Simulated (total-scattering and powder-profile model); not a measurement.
# From distances to a structure

The pair distribution function below belongs to a cubic compound of potassium and bromine in the ratio 1 : 1. It was computed for X-rays, with data up to Q = 25 Å⁻¹. What is the structure, and how long is the edge of its cell?

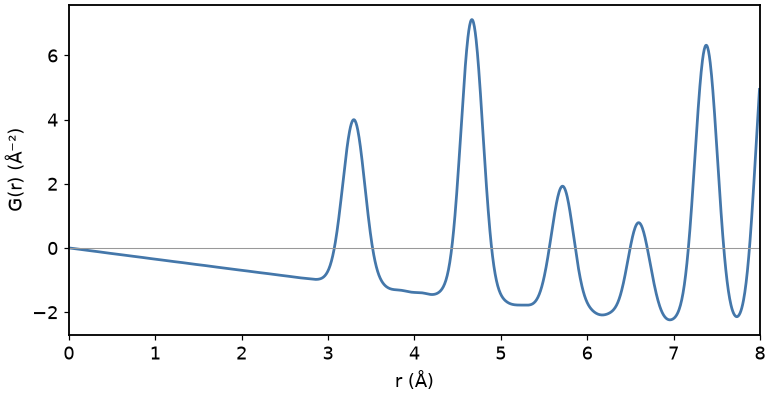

**Solution.** The first three peaks stand at 3.30 Å, 4.67 Å and 5.72 Å, in the ratio 1 : 1.42 : 1.73. For a compound AB the common cubic types give 1 : √2 : √3 (rock salt), 1 : 1.63 : 1.91 (zinc blende) and 1 : 1.15 : 1.63 (caesium chloride), so this is rock salt. The edge is a = 2r₁ = 6.60 Å; the structure of KBr used for the curve has 6.600 Å.
